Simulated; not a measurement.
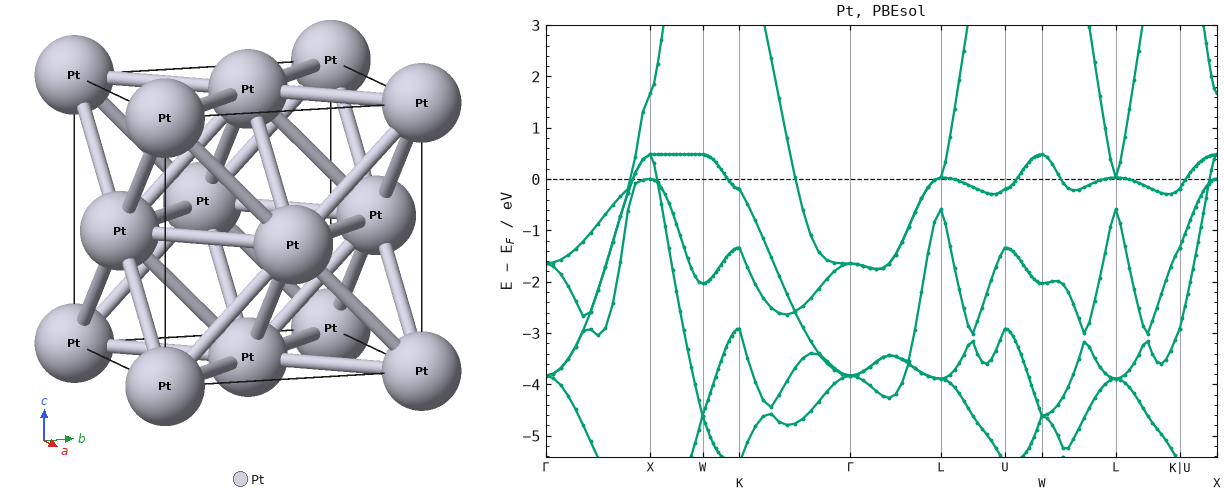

Band structure, beside the structure. Energies are counted from the Fermi level.

Calculation on fcc Pt, space group Fm-3m, 1 atom in the primitive cell; cubic a = 3.922 Å.

Computed with an electronic-structure code: PBEsol, PseudoDojo stringent (PBEsol files), no spin polarisation, no spin-orbit coupling, 12×12×12 k mesh, 1143 eV cutoff, Fermi-Dirac smearing of 0.05 eV.

### Metal, semiconductor or insulator?

A metal: bands cross the Fermi level along this path.

### Which levels at W lie nearest to the Fermi level?

At W the nearest levels lie 2.03 eV below and 0.48 eV above the Fermi level.

Spin-orbit coupling is left out, which matters for Pt.

Timing: the PBEsol band structure behind this took 2.5 s (wall time) on 2 threads of AMD EPYC 7R13 (Zen 3), with a peak memory of 0.37 GiB. The host was shared, and the program was a development build.
